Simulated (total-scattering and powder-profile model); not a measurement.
# How small crystallites broaden the lines of V₆O₁₃

V₆O₁₃, orthorhombic, space group Fmmm (No. 69), a = 3.765 Å, b = 12.021 Å and c = 20.101 Å (computed by DFT). The lines were simulated for X-rays of 0.3542 Å with everything equal but the crystallites: large ones, ones of 50 nm and 8 nm, and ones with a microstrain of 0.2 %. The left panel shows the shape that the simulation gives one line, without its neighbours; the right one shows the widths of all lines.

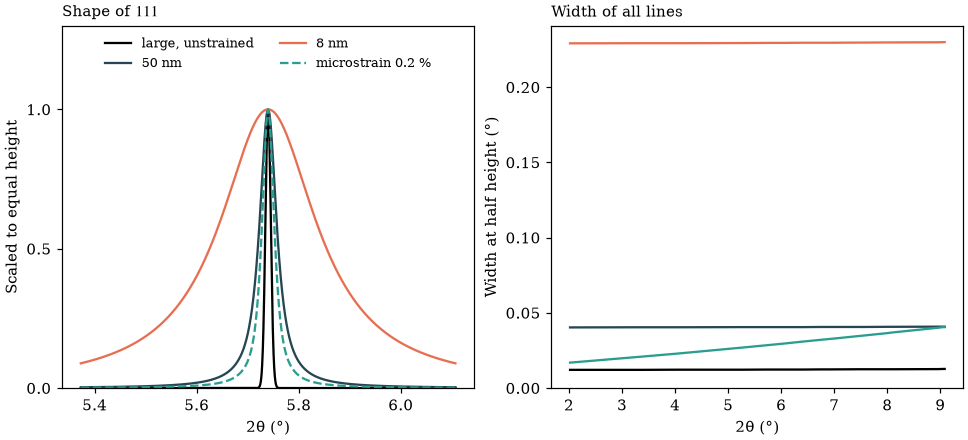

(111) at 5.7° is 0.012° wide for large, unstrained crystallites, which is the instrument's share, and 0.229° for crystallites of 8 nm. Scherrer's formula D = 0.9λ/(β cos θ), with the difference of 0.217° as β, gives 8.4 nm, close to the 8 nm put in. Microstrain, a spread of the lattice constants, broadens lines by 4ε tan θ and so acts most at high angles, while the size broadens them by 1/cos θ, nearly evenly at low angles. That difference tells the two apart. The structure is taken as given: this run doesn't tell whether it is the form that the compound takes at room conditions.
